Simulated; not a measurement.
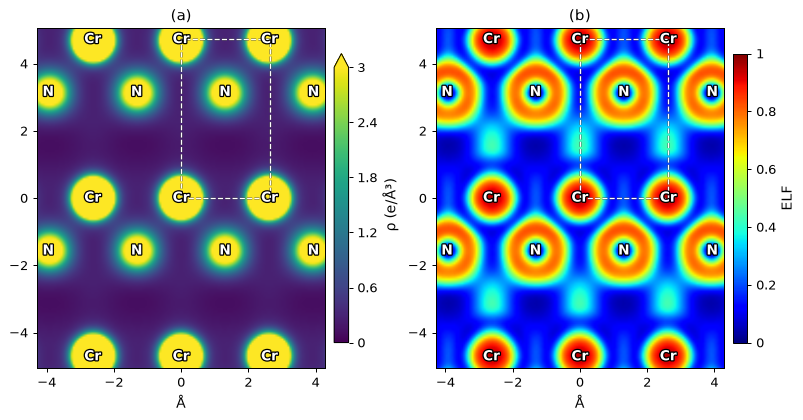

The picture shows: CrN. (a) valence charge density (pseudo); (b) ELF on the (110) plane of the conventional cell.

Space group P-6m2; a structure from a database of computed crystals, not necessarily the ambient phase; computed pressure about −34 GPa in this cell; the program warned that a starting moment wasn't kept; spin-polarised, but the moments vanished.

Theory: Kohn-Sham DFT of a periodic cell, LDA, built-in PAW.

```xyz
2
Lattice="2.7242 0.0000 0.0000 -1.3621 2.3592 0.0000 0.0000 0.0000 2.6295" Properties=species:S:1:pos:R:3 pbc="T T T"
Cr    1.3621    0.7864    1.3148
N     0.0000    1.5728    0.0000
```

Question: Read the bonding off the picture.

Answer: The plane passes through Cr and N nuclei.
Cr–N (2.05 Å): ρ at the midpoint is about 0.63 e/Å³; the ELF peaks at about 0.80 in the valence shell of N, 0.6 Å from its nucleus, and is about 0.25 at the midpoint (no localised pair shows between them).
Between the atoms the lowest density in this plane is 0.11 e/Å³.
The features right at Cr lie inside the PAW spheres, where the map follows smoothed inner orbitals and isn't to be read closely.

Question: Metal or insulator at this level of theory?

Answer: It is metallic or semimetallic at this level of theory: no gap opens; semilocal functionals without U, or without the true magnetic order, often close the gap of such compounds.

Cost: the LDA single point behind this (2 atoms in its input) took 3.9 s on 2 threads of AMD EPYC 7R13 (Zen 3), with a peak memory of 0.38 GiB. Launch command: `dft run input.yaml --threads 2 --pin off --max-ram 5632MiB --backend cpu --events-out ev --progress --plain --runs-dir out`. The host was shared, so the time is rough. The program was a development build.
